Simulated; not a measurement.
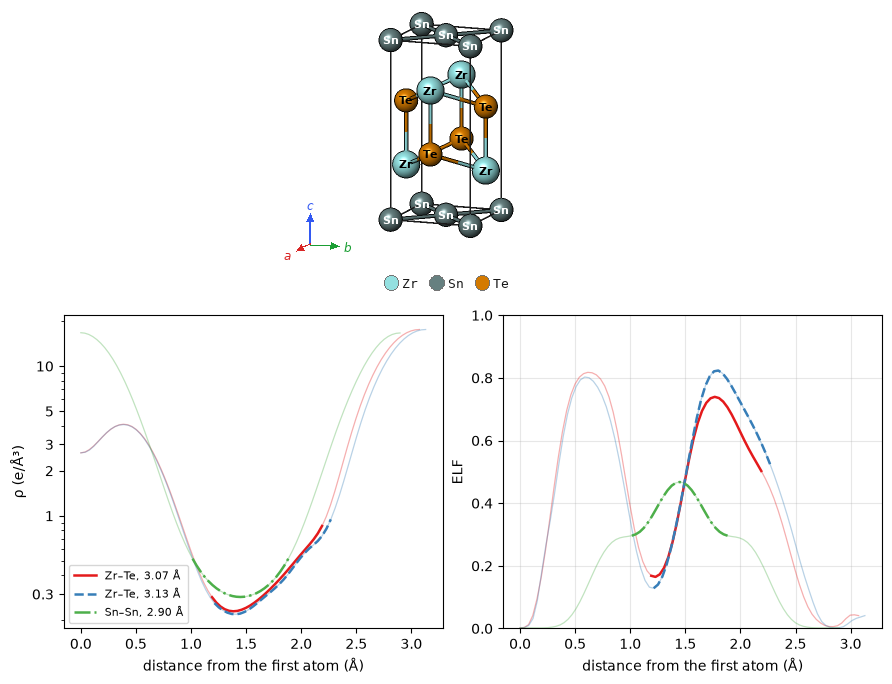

Figure. ZrSnTe. Valence electron density and ELF along straight lines between neighbouring atoms. Thin, pale parts lie inside the atomic spheres. The structure is drawn too.

Space group P4/nmm; a structure from a database of computed crystals, not necessarily the ambient phase.

Computed with an electronic-structure code, DFT r2SCAN, scalar-relativistic, plane waves, PAW.

Core electrons are frozen (PAW), and the valence fields are smoothed inside the atomic spheres.

> Compare the contacts.

Zr–Te (3.07 Å): ρ is about 0.25 e/Å³ halfway; the ELF peaks at about 0.75 in the valence shell of Te, 1.3 Å from its nucleus, and is about 0.55 at the midpoint.
Zr–Te (3.13 Å): ρ at the midpoint is about 0.25 e/Å³, with its minimum of 0.22 e/Å³ about 1.4 Å from Zr; the ELF peaks at about 0.80 in the valence shell of Te, 1.3 Å from its nucleus, and is about 0.60 at the midpoint.
Sn–Sn (2.90 Å): ρ at the midpoint is about 0.29 e/Å³; the ELF is about 0.45 at the midpoint.

The r2SCAN relaxation behind this (6 atoms in its input) took 2.2 min of wall time on 2 threads of virtual AMD Turin (Zen 5), with a peak memory of 1.2 GiB. The host was shared, so the time is rough. The program was a development build.
